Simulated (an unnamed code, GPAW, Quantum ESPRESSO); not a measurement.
# Bilayer ZnCl2: surface electronic structure, part 8 of 8

Aim: the bands that angle-resolved photoemission would see on bilayer ZnCl2, and the vacuum level.

unnamed code, Quantum ESPRESSO 7.5 and GPAW 26.7.0; DFT, LDA, plane-wave PAW, default files, scalar-relativistic (the session's first sound run).

So far. Step 4 (Bands by layer): The largest force component on a free atom is 0.076 eV/Å. The relaxation held a dispersion term that this run leaves out, so the two needn't agree; the term doesn't enter the levels.

## (10) GPAW with atomic orbitals

This step: DFT, LDA, PAW datasets of GPAW, numerical atomic orbitals (LCAO), scalar-relativistic (GPAW 26.7.0).

An atomic-orbital basis pays off in large cells; this run shows what it costs in accuracy.

run.py reads:

```python
import json
import numpy as np
from ase import Atoms
from ase.parallel import paropen
from gpaw import GPAW, PW, FermiDirac, Mixer, MixerDif, setup_paths

atoms = Atoms(['Cl', 'Zn', 'Cl', 'Cl', 'Zn', 'Cl'],
              cell=[[3.534808, 0.0, 0.0], [0.0, 3.504112, 0.0], [0.0, 0.0, 23.0025]],
              scaled_positions=[[0.0, 0.5, 0.667257], [-0.0, 0.0, 0.607311], [0.5, -0.0, 0.548536], [-0.0, 0.5, 0.451464], [0.5, 0.5, 0.392689], [0.5, -0.0, 0.332743]],
              pbc=(True, True, True))
params = dict(mode='lcao',
              xc='LDA',
              kpts={'size': (8, 8, 1), 'gamma': True},
              occupations=FermiDirac(0.02),
              nbands=-9,
              maxiter=200,
              txt='gs.txt',
              basis='dzp',
              h=0.2,
              mixer=Mixer(0.05, 8, 80))
atoms.calc = calc = GPAW(**params)
atoms.get_potential_energy()
ef = calc.get_fermi_level()
nk, ns = len(calc.get_ibz_k_points()), calc.get_number_of_spins()
out = dict(free=atoms.get_potential_energy(force_consistent=True), ef=ef, nel=calc.get_number_of_electrons(), cell=atoms.cell[:], frac=atoms.get_scaled_positions(wrap=False),
           eig=[[calc.get_eigenvalues(k, s) for k in range(nk)] for s in range(ns)], forces=atoms.get_forces(apply_constraint=False))
out['v'] = calc.get_electrostatic_potential().mean(axis=(0, 1))
out['site_potential'] = calc.get_atomic_electrostatic_potentials()
dos = calc.dos(shift_fermi_level=False)
e = ef + np.arange(-30, 12, 0.05)
out['e'], out['dos'] = e - ef, dos.raw_dos(e, width=0.12)
kpts = [[0.5, 0.5, 0.0], [0.475, 0.475, 0.0], [0.45, 0.45, 0.0], [0.425, 0.425, 0.0], ..., [0.5, 0.464286, 0.0]]  # list cut here
bands = calc.fixed_density(kpts=kpts, symmetry='off', txt='bands.txt')
out['band_e'] = [[bands.get_eigenvalues(k, s) for k in range(len(kpts))] for s in range(ns)]
bands.write('bands.gpw', mode='all')
with paropen('out.json', 'w') as f:
    json.dump(out, f, default=lambda a: a.tolist())
```

On the command line:

```
$ OMP_NUM_THREADS=1 mpirun -n 4 gpaw python run.py > run.log
```

Numbers of over 12 decimals in the logs are rounded to 6 here.

Output:

```text
__  _  _
 | _ |_)|_||  |
 |__||  | ||/\| - 26.7.0

units:  Angstrom and eV
cores:  4
OpenMP: True

Versions:

Paths:

Git-hashes:

OMP_NUM_THREADS: 1

Environment variables:
  GPAW_CPUPY:          False
  GPAW_DEBUG:          False
  GPAW_MPI_BACKEND:    cgpaw
  GPAW_MPI_OPTIONS:    None
  GPAW_NO_C_EXTENSION: False
  GPAW_NO_GPU_MPI:     False
  GPAW_TRACE:          False
  GPAW_USE_GPUS:       False

Input parameters:
  mode=LCAO(),
  basis={'default': 'dzp'},
  h=0.2,
  kpts=MonkhorstPack(size=(8, 8, 1), gamma=True),
  maxiter=200,
  mixer=Pulay(name='pulay', nmaxold=8, beta=0.05, weight=80, sigma=0.015, g_ss=None),
  nbands=-9,
  occupations=Occupations(name='fermi-dirac', width=0.02, fixmagmom=False),
  xc=XC(name='LDA')
   .--------.
  /|        |
 * |        |
 | |        |
 | |        |
 | |        |
 | |        |
 | |        |
 | |        |
 | |        |
 |Cl        |
 | |        |
 | |        |
 Zn|        |
 | |        |
 | | Cl     |
 |Cl        |
[...]
| |   Zn   |
[...]
| | Cl     |
[...]
| .--------.
 |/        /
 *--------*

Atoms  # Å, Bohr magnetons
|   | symbol |        x |        y |         z |    initial magnetic moments |
|---|--------|----------|----------|-----------|-----------------------------|
| 0 |     Cl | 0.000000 | 1.752056 | 15.348579 | ( 0.0000,  0.0000,  0.0000) |
| 1 |     Zn | 0.000000 | 0.000000 | 13.969671 | ( 0.0000,  0.0000,  0.0000) |
| 2 |     Cl | 1.767404 | 0.000000 | 12.617699 | ( 0.0000,  0.0000,  0.0000) |
| 3 |     Cl | 0.000000 | 1.752056 | 10.384801 | ( 0.0000,  0.0000,  0.0000) |
| 4 |     Zn | 1.767404 | 1.752056 |  9.032829 | ( 0.0000,  0.0000,  0.0000) |
| 5 |     Cl | 1.767404 | 0.000000 |  7.653921 | ( 0.0000,  0.0000,  0.0000) |

Unit cell  # Å
| periodic |        x |        y |         z |   lengths |    angles |
|----------|----------|----------|-----------|-----------|-----------|
|      yes | 3.534808 | 0.000000 |  0.000000 |  3.534808 | 90.000000 |
|      yes | 0.000000 | 3.504112 |  0.000000 |  3.504112 | 90.000000 |
|      yes | 0.000000 | 0.000000 | 23.002500 | 23.002500 | 90.000000 |

Number of symmetries: 4
Symmetry operations  # r_c * U_cc + t_c -> r_c
|   | kind |            matrix            |
|---|------|------------------------------|
| 0 |  E   |  1, 0, 0,  0, 1, 0,  0, 0, 1 |
| 1 |  σ   |  1, 0, 0,  0,-1, 0,  0, 0, 1 |
| 2 |  σ   | -1, 0, 0,  0, 1, 0,  0, 0, 1 |
| 3 |  C2  | -1, 0, 0,  0,-1, 0,  0, 0, 1 |

BZ-sampling:
  Number of BZ points: 64
  Number of IBZ points: 25

  Monkhorst-Pack size: [8, 8, 1]
  Monkhorst-Pack shift: [0.0625, 0.0625, 0.0]

K-points  # in reciprocal-cell coordinates
|     |                                coordinates |     weight |
|-----|--------------------------------------------|------------|
|   0 | (  0.00000000,   0.00000000,   0.00000000) | 0.01562500 |
|   1 | (  0.00000000,   0.12500000,   0.00000000) | 0.03125000 |
|   2 | (  0.00000000,   0.25000000,   0.00000000) | 0.03125000 |
|   3 | (  0.00000000,   0.37500000,   0.00000000) | 0.03125000 |
|   4 | (  0.00000000,   0.50000000,   0.00000000) | 0.01562500 |
|   5 | (  0.12500000,   0.00000000,   0.00000000) | 0.03125000 |
|   6 | (  0.12500000,   0.12500000,   0.00000000) | 0.06250000 |
|   7 | (  0.12500000,   0.25000000,   0.00000000) | 0.06250000 |
|   8 | (  0.12500000,   0.37500000,   0.00000000) | 0.06250000 |
|   9 | (  0.12500000,   0.50000000,   0.00000000) | 0.03125000 |
| ... |                                            |            |
[...]
basis functions: 94
Spin-components: 1 (collinear spins)
Bands:           35
Projectors:      32
Spin-degeneracy: 2
Datatype:        <class 'complex'>

  Storage: CPU
  Wave functions: 1_316_000 bytes (329_000 per core)

Parallelization:
  kpt:    4
  domain: 1
  band:   1

Density:
  Valence electrons: 52.0
  Components: 1
  Grid points: [ 16  16 116]
  Charge: 0.0  # |e|

Potential:
  Grid points: [ 16  16 116]

species:
  Cl:
    name:    Chlorine
    Z:       17.0
    valence: 7
    core:    10
    charge:  0.0  # [|e|]
    file:    Cl.LDA.gz
    compensation charges:
      type: gauss
      rc: 0.25  # [Å]
      lmax: 2
    cutoffs:
      filter: 1.40  # [Å]
      core: 1.49  # [Å]
    projectors
    | kind |    occ | energy [eV] | rcut [Å] |
    |------|--------|-------------|----------|
    |   3s |  2.000 |     -20.688 |    0.794 |
    |   3p |  5.000 |      -8.701 |    0.794 |
    |    s |        |       6.523 |    0.794 |
    |    p |        |      18.511 |    0.794 |
    |    d |        |       0.000 |    0.794 |

    LCAO basis set for Cl:
      Name: dzp
      File: Cl.dzp.basis.gz
      Number of radial functions: 5
      Number of spherical harmonics: 13
        l=0, rc=5.1719 Bohr: 3s-sz confined orbital
        l=1, rc=6.2656 Bohr: 3p-sz confined orbital
        l=0, rc=2.8281 Bohr: 3s-dz split-valence wave
        l=1, rc=3.5156 Bohr: 3p-dz split-valence wave
        l=2, rc=6.2656 Bohr: d-type Gaussian polarization
      Number of RI-basis functions 0

  Zn:
    name:    Zinc
    Z:       30.0
    valence: 12
    core:    18
    charge:  0.0  # [|e|]
    file:    Zn.LDA.gz
    compensation charges:
      type: gauss
[...]
|   9 | (  0.12500000,   0.50000000,   0.00000000) | 0.03125000 |
| ... |                                            |            |
|  24 | (  0.50000000,   0.50000000,   0.00000000) | 0.01562500 |

basis functions: 94
Spin-components: 1 (collinear spins)
Bands:           35
Projectors:      32
Spin-degeneracy: 2
Datatype:        <class 'complex'>

  Storage: CPU
  Wave functions: 1_316_000 bytes (329_000 per core)

Parallelization:
  kpt:    4
  domain: 1
  band:   1

Density:
  Valence electrons: 52.0
  Components: 1
  Grid points: [ 16  16 116]
  Charge: 0.0  # |e|

Potential:
  Grid points: [ 16  16 116]

species:
  Cl:
    name:    Chlorine
    Z:       17.0
    valence: 7
    core:    10
    charge:  0.0  # [|e|]
    file:    Cl.LDA.gz
    compensation charges:
      type: gauss
      rc: 0.25  # [Å]
      lmax: 2
    cutoffs:
      filter: 1.40  # [Å]
      core: 1.49  # [Å]
    projectors
    | kind |    occ | energy [eV] | rcut [Å] |
    |------|--------|-------------|----------|
    |   3s |  2.000 |     -20.688 |    0.794 |
    |   3p |  5.000 |      -8.701 |    0.794 |
    |    s |        |       6.523 |    0.794 |
    |    p |        |      18.511 |    0.794 |
    |    d |        |       0.000 |    0.794 |

    LCAO basis set for Cl:
      Name: dzp
      File: Cl.dzp.basis.gz
      Number of radial functions: 5
      Number of spherical harmonics: 13
        l=0, rc=5.1719 Bohr: 3s-sz confined orbital
        l=1, rc=6.2656 Bohr: 3p-sz confined orbital
        l=0, rc=2.8281 Bohr: 3s-dz split-valence wave
        l=1, rc=3.5156 Bohr: 3p-dz split-valence wave
        l=2, rc=6.2656 Bohr: d-type Gaussian polarization
      Number of RI-basis functions 0

  Zn:
    name:    Zinc
    Z:       30.0
    valence: 12
    core:    18
    charge:  0.0  # [|e|]
    file:    Zn.LDA.gz
    compensation charges:
      type: gauss
      rc: 0.37  # [Å]
      lmax: 2
    cutoffs:
      filter: 2.14  # [Å]
      core: 2.28  # [Å]
    projectors
    | kind |    occ | energy [eV] | rcut [Å] |
    |------|--------|-------------|----------|
    |   4s |  2.000 |      -6.218 |    1.286 |
    |   4p |  0.000 |      -1.230 |    1.270 |
    |   3d | 10.000 |     -10.426 |    1.180 |
    |    s |        |      20.994 |    1.286 |
    |    p |        |      25.981 |    1.270 |
    |    d |        |      16.786 |    1.180 |

    LCAO basis set for Zn:
      Name: dzp
      File: Zn.dzp.basis.gz
      Number of radial functions: 7
      Number of spherical harmonics: 21
        l=0, rc=8.1562 Bohr: 4s-sz confined orbital
        l=1, rc=12.4062 Bohr: 4p-sz confined orbital
        l=2, rc=4.3594 Bohr: 3d-sz confined orbital
        l=0, rc=4.7188 Bohr: 4s-dz split-valence wave
        l=1, rc=7.4844 Bohr: 4p-dz split-valence wave
        l=2, rc=2.8125 Bohr: 3d-dz split-valence wave
        l=1, rc=8.1562 Bohr: p-type Gaussian polarization
      Number of RI-basis functions 0

Reference energy: -147652.321941  # eV

eigensolver:
  <gpaw.new.lcao.eigensolver.LCAOEigensolver object at 0x14fdb005a3c0>
density mixing:
  Pulay-Mixer
  Linear mixing parameters: 0.05
  Old densities: 8
  Fourier metric: weight=80, sigma=0.015

occupation numbers:
  Fermi-Dirac:
    width: 0.0200  # eV

FastPoissonSolver using
    Stencil: 6*3+1=19 point O(h^6) finite-difference Laplacian
    FFT axes: [np.int64(0), np.int64(1), np.int64(2)]
    FST axes: []

xc functional:
  name: None
interpolation: tri-quintic # 5. degree polynomial

convergence criteria:
- Maximum [total energy] change in last 3 cyles: 0.0005 eV / valence electron
- Maximum integral of absolute [dens]ity change: 0.0001 electrons / valence electron
- Maximum integral of absolute [eigenst]ate change: 4e-08 eV^2 / valence electron
maximum number of iterations: 200

SCF iterations
|iter     |      energy | eigst |  dens |
|---------|-------------|-------|-------|
|iter:   1|  -18.060818 |      c|       |
|iter:   2|  -18.014040 |      c| -1.41 |
|iter:   3|  -17.812853 |      c| -1.44 |
|iter:   4|  -17.782474 |      c| -1.76 |
|iter:   5|  -17.778437 |      c| -2.34 |
|iter:   6|  -17.776600c|      c| -2.46 |
|iter:   7|  -17.776425c|      c| -2.89 |
|iter:   8|  -17.776397c|      c| -3.20 |
|iter:   9|  -17.776313c|      c| -3.35 |
|iter:  10|  -17.776314c|      c| -4.23c|

Converged in 10 steps
Energy contributions relative to reference atoms: (reference = -147652.321941)

Energy contributions:
  Kinetic:          32.958852
  Coulomb:         -26.213181
  Zero:              0.534691
  External:          0.000000
  Xc:              -25.056675
  Entropy:          -0.000000
  Spinorbit:         0.000000
  ----------------------------
  Free energy:     -17.776314
  Extrapolated:    -17.776314

dipole moment: (-33.134331, -32.846595, 0.000000)  # |e|*Ang

Fermi level: -0.807
Eigenvalues  # (at kpt = [0.000, 0.000, 0.000])
| band index |      eig [eV] | occ [0-2] |
|------------|---------------|-----------|
|          0 |       -18.144 |     2.000 |
|        ... |               |           |
|         18 |        -4.906 |     2.000 |
|         19 |        -4.882 |     2.000 |
|         20 |        -4.728 |     2.000 |
|         21 |        -4.053 |     2.000 |
|         22 |        -3.906 |     2.000 |
|         23 |        -3.770 |     2.000 |
|         24 |        -3.573 |     2.000 |
|         25 |        -3.447 |     2.000 |
|         26 |         0.626 |     0.000 |
[...]
|         30 |         5.706 |     0.000 |
|         31 |         5.995 |     0.000 |
|         32 |         6.426 |     0.000 |
|         33 |         6.926 |     0.000 |
|         34 |         6.966 |     0.000 |

Gap: 4.073 eV
Transition (v -> c):
  (s=0, k=0, n=25, [0.00, 0.00, 0.00]) -> (s=0, k=0, n=26, [0.00, 0.00, 0.00])
No difference between direct/indirect transitions

Forces  # eV/Ang
|       x |       y |        z |
|---------|---------|----------|
| 0.00000 | 0.00000 |  0.05723 |  # Cl   0
| 0.00000 | 0.00000 |  0.03662 |  # Zn   1
| 0.00000 | 0.00000 | -0.00787 |  # Cl   2
| 0.00000 | 0.00000 |  0.00787 |  # Cl   3
| 0.00000 | 0.00000 | -0.03662 |  # Zn   4
| 0.00000 | 0.00000 | -0.05723 |  # Cl   5

```

Numbers from this step:

```
free energy                                                         : -17.78 eV
Fermi energy                                                        : -0.8067 eV
gap on the k-mesh                                                   : 4.073 eV
ionisation potential, upper face                                    : 7.552 eV
upper vacuum level less the lowest empty level (Kohn–Sham affinity) : 3.479 eV
ionisation potential, lower face                                    : 7.552 eV
```

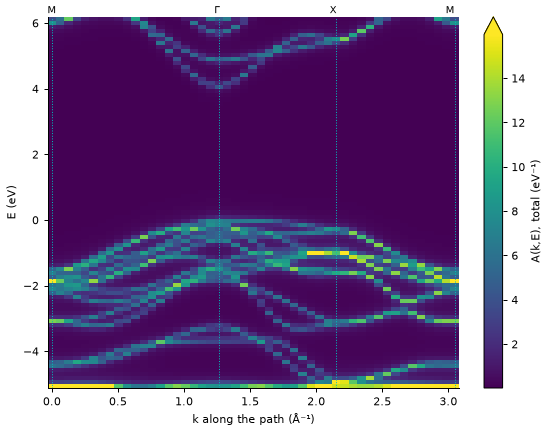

A(k,E), total over k along the path and E. Zero: valence-band maximum.

Peaks of A(k,E) at the labelled points: for each region the eleven nearest the zero at most, each over 6 % of that point's highest, and the highest may be left out; weight and spread sum the levels within three half widths or 0.3 eV, so near peaks share levels. Peaks of the spectral function, the first 40 of 73 rows:

```tsv
point	weight on	E (eV)	A (1/eV)	weight near the peak	rms spread of levels (eV)
M	total	-4.4	12.43	2	0
M	total	-3.1	12.82	2	0
M	total	-2.16	13.6	4	0.13
M	total	-1.88	19.71	6	0.138
M	total	-1.56	13.47	4	0.142
M	total	6.04	12.91	2	0
M	top	-4.4	4.472	0.72	0
M	top	-3.1	3.499	0.545	0
M	top	-2.16	3.13	1.294	0.123
M	top	-1.9	6.942	1.766	0.124
M	top	-1.56	4.172	1.092	0.141
M	top	6.04	4.201	0.649	0
M	middle	-4.4	3.484	0.56	0
M	middle	-3.1	5.824	0.91	0
M	middle	-2.16	7.342	1.412	0.106
M	middle	-1.84	7.708	2.117	0.144
M	middle	-1.56	5.131	1.817	0.14
M	middle	6.04	4.506	0.702	0
Γ	total	-3.66	6.488	1	0
Γ	total	-3.26	6.314	1	0
Γ	total	-1.82	7.182	2	0.074
Γ	total	-1.66	7.748	4	0.155
Γ	total	-1.44	12.9	4	0.137
Γ	total	-1.28	7.69	3	0.079
Γ	total	-0.6	7.421	3	0.115
Γ	total	-0.46	8.083	3	0.115
Γ	total	-0.32	7.866	4	0.177
Γ	total	-0.12	7.822	3	0.133
Γ	total	0	7.536	2	0.063
Γ	top	-3.66	1.961	0.301	0
Γ	top	-3.26	2.149	0.341	0
Γ	top	-1.8	1.404	0.447	0.072
Γ	top	-1.66	2.042	1.081	0.146
Γ	top	-1.44	4.102	1.222	0.133
Γ	top	-1.28	2.47	0.957	0.078
Γ	top	-0.6	2.038	0.916	0.12
Γ	top	-0.46	2.053	0.916	0.12
Γ	top	-0.32	2.989	1.255	0.174
Γ	top	-0.12	2.46	0.881	0.123
Γ	top	0	1.243	0.472	0.057
```

The planar mean, electrostatic potential oscillates, so the rows of the table below give means over windows of 1 Å about each position, cut where the curve ends. Its maxima inside the range that stand out by 2 % of the span (Å: eV): 8.3: -0.307, 9.7: -0.610, 11.5: 5.90, 13.3: -0.610, 14.7: -0.307. Its minima: 7.6: -9.89, 9.0: -4.69, 10.4: -9.98, 12.6: -9.98, 14.0: -4.69, 15.4: -9.89.

From the valence-band maximum. Planar mean, electrostatic potential against z; means over each step:

```tsv
z (Å)	planar mean, electrostatic potential (eV)
0	7.55
1	7.55
2	7.55
3	7.55
4	7.55
5	7.55
6	7.37
7	2.04
8	-4.71
9	-3.12
10	-4.66
11	1.19
12	1.22
13	-4.68
14	-3.12
15	-4.69
16	2.01
17	7.37
18	7.55
19	7.55
20	7.55
21	7.55
22	7.55
```

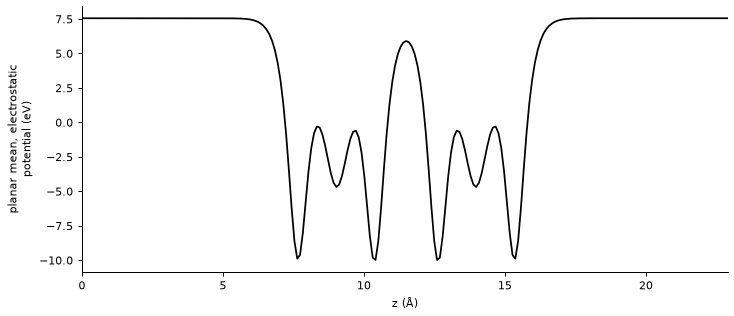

Planar mean, electrostatic potential against z.

The DOS has structure finer than the step of the table below, so its rows give means over 1 eV, whole bins alone (the curve runs from -16.0 to 7.94 eV). Peaks (eV: height): -13.8: 16.4, -5.8: 24.4, -5.2: 27.2, -1.4: 9.82, 6.2: 4.92, 7.4: 7.38.

The DOS by E, zero at the valence-band maximum; means over each step:

```tsv
E (eV)	DOS (states/eV/cell)
-15	0.316
-14	7.58
-13	0.0999
-12	0
-11	0
-10	0
-9	0
-8	0
-7	0
-6	7.81
-5	13.2
-4	2.82
-3	3.57
-2	6.21
-1	8.05
0	2.37
1	0
2	0
3	0
4	0.110
5	1.10
6	3.18
7	2.54
```

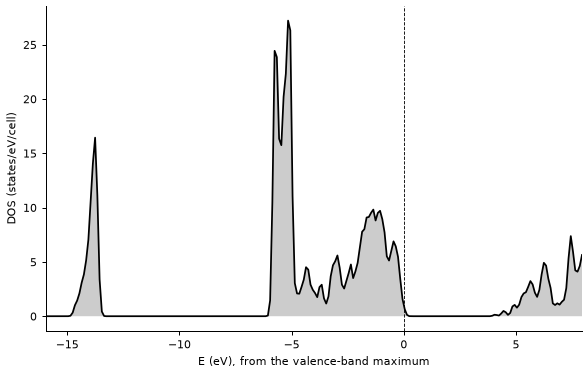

DOS against E.

Levels are drawn here with a half width of 0.05 eV, so heights of A(k,E) don't compare between steps with other widths.

## (11) One cell, several programs

Each program ran the same cell and functional with its own potentials and basis. Levels are from each run's zero of energy. The LCAO run uses a double-zeta polarised basis, which isn't converged: its levels can miss those of plane waves by tenths of an eV or more, filled ones included.

```tsv
quantity	unnamed code	QE	GPAW	GPAW LCAO
ionisation potential, upper face (eV)	7.57	7.57	7.57	7.55
level at M (eV)	-2.15	-2.15	-2.15	-2.16
level at M (eV)	-1.88	-1.87	-1.88	-1.90
level at M (eV)	-1.87	-1.87	-1.87	-1.84
level at M (eV)	-1.58	-1.58	-1.58	-1.56
level at Γ (eV)	-0.45	-0.44	-0.45	-0.46
level at Γ (eV)	-0.32	-0.32	-0.32	-0.32
level at Γ (eV)	-0.12	-0.12	-0.12	-0.13
level at Γ (eV)	0.00	0.00	0.00	0.00
level at X (eV)	-1.58	-1.58	-1.57	-1.59
level at X (eV)	-1.04	-1.05	-1.05	-1.05
level at X (eV)	-0.90	-0.90	-0.90	-0.94
level at X (eV)	-0.32	-0.32	-0.32	-0.31
```

## (12) Outcome

| Quantity | Value |
| --- | --- |
| ionisation potential | 7.57 eV |
| electron affinity (Kohn–Sham) | 3.60 eV |

What this shows: The valence top of bilayer ZnCl2 lies 7.57 eV below the vacuum and the lowest empty level 3.60 eV. The gap on the path is direct at Γ. The scalar-relativistic gap is 0.45 eV wider than in the crystal as given, the usual direction, since the bands that disperse along the stacking narrow in few sheets; relaxation of the sheet may add to it. At 21.2 eV the valence spectrum has its highest listed peaks within 10.8 eV at 1.3 eV (Cl 3p) and 5.6 eV (Cl 3p). At 1486.7 eV the valence spectrum has its highest listed peaks within 13 eV at 1.3 eV (Cl 3p) and 5.4 eV (Zn 3d). The shell named is the one with most of the intensity, cross sections included, not always the one with most states there. In the main run, from 1486.7 eV towards hard X-rays the Cl 3s share grows by 49 points, as its cross section falls more slowly with photon energy than those of the shells it gains on. The plane-wave programs agree on the ionisation potential, upper face to 0.01 eV. Over the 12 levels in this table, those of QE differ from the unnamed code's by 0.002 eV on average and 0.004 eV at most, matching each to the nearest level within 0.3 eV. Over the 12 levels in this table, those of GPAW differ from the unnamed code's by 0.001 eV on average and 0.003 eV at most, matching each to the nearest level within 0.3 eV. Over the 12 levels in this table, those of GPAW LCAO differ from the unnamed code's by 0.016 eV on average and 0.045 eV at most, matching each to the nearest level within 0.3 eV. Semilocal functionals put filled localised shells such as Zn 3d too near the top of the filled states. The affinity uses the Kohn–Sham gap, which is too small, so the true affinity is lower and the true ionisation potential usually higher.

[Logs are printed without paths, hosts, clocks, repeated set-up lines and the standing remarks that a program may print on its own settings, such as how far it seeks lower states.]

[Hosts, paths, dates, database ids (printed as entryN), source tags and the programs' standing remarks are cut or masked in the printed files.]

[Maps of the electrostatic potential energy from the unnamed code leave out the sawtooth potential of an applied field or a dipole correction, so their vacuum need not be flat; work functions include it.]
